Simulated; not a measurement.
# Counting the atoms in a cell of NaCl

NaCl (space group P4/nmm, No. 129), a = 4.902 Å and c = 3.709 Å. The picture shows the structure after relaxing cell and atoms with PBEsol.

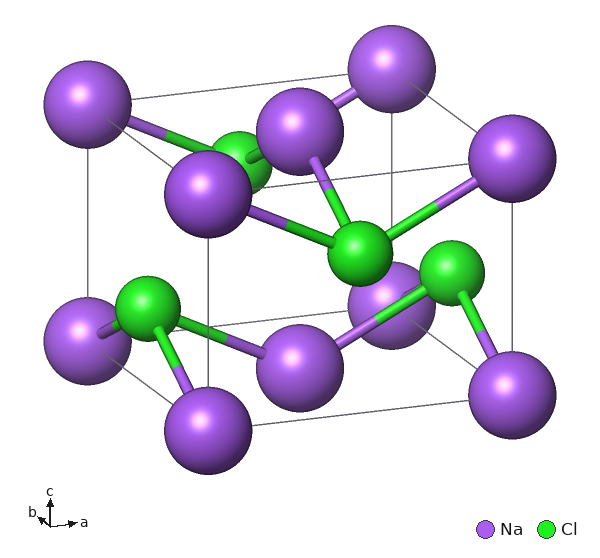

An atom on a face belongs half to this cell, one on an edge a quarter and one at a corner an eighth, since the neighbouring cells share it. That gives:

```
element        place  drawn  share of each  atoms
     Na  at a corner      8            1/8      1
     Na    on a face      2            1/2      1
     Cl    on a face      4            1/2      2
```

So the cell holds 2 Na and 2 Cl, which is two formula units of NaCl.

Its volume is 89.14 Å³ and the atoms in it weigh 116.88 u, so the density is 116.88 × 1.6605 / 89.14 = 2.18 g/cm³.

NaCl normally takes another structure (Fm3̄m).

Run time: 8.9 s on 4 threads of Arm Neoverse V1, shared host (cell relaxation, PBEsol, NaCl, 4 atoms, k-mesh 8×6×6, cutoff 420 eV).
